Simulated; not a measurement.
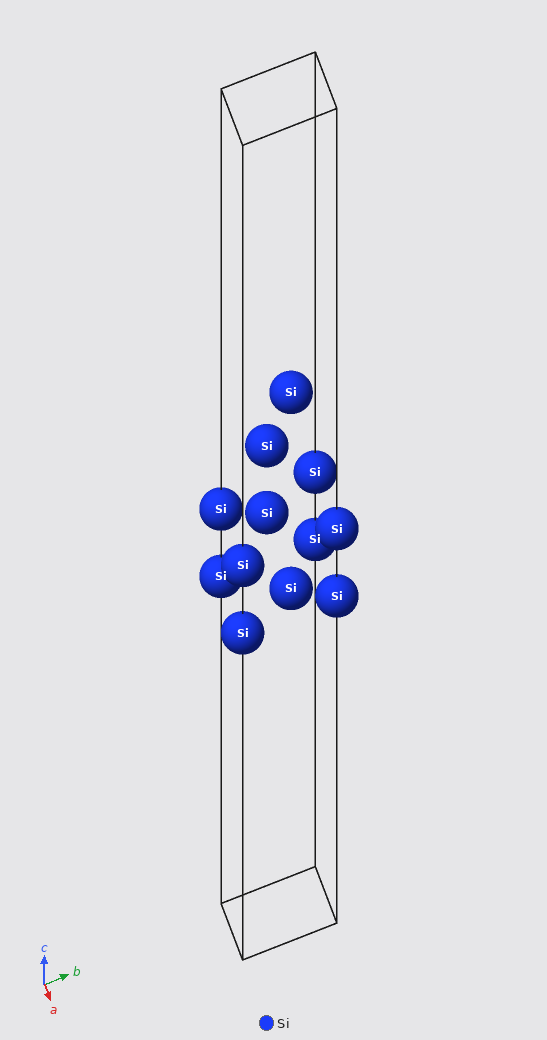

Shown here is a spheres-only view of the crystal, taken from a general direction. The simulation cell is outlined; an atom on or near a face, edge or corner is repeated at each equivalent position. Cell: a = 3.868 Å, b = 3.868 Å, c = 28.904 Å, α = 90.00°, β = 90.00°, γ = 120.00°.

Description:

- The element is silicon.
- The cell holds six atoms.

It goes back to a measured structure from the Crystallography Open Database, from which a slab or single sheet was cut. Earlier steps of the study may have refined or changed the cell and positions. A calculation with the program used it as input.

At this level of theory the cell isn't at rest (forces up to 0.7 eV/Å), so its distances can differ from those at equilibrium, the more so the softer the solid.

Timing: the PBE single point behind this (6 atoms in its input) took 4.2 s (wall time) on 4 threads of Intel Xeon Platinum 8488C (Sapphire Rapids), with a peak memory of 0.72 GiB. The host was shared, so the time is rough. The program was a development build.
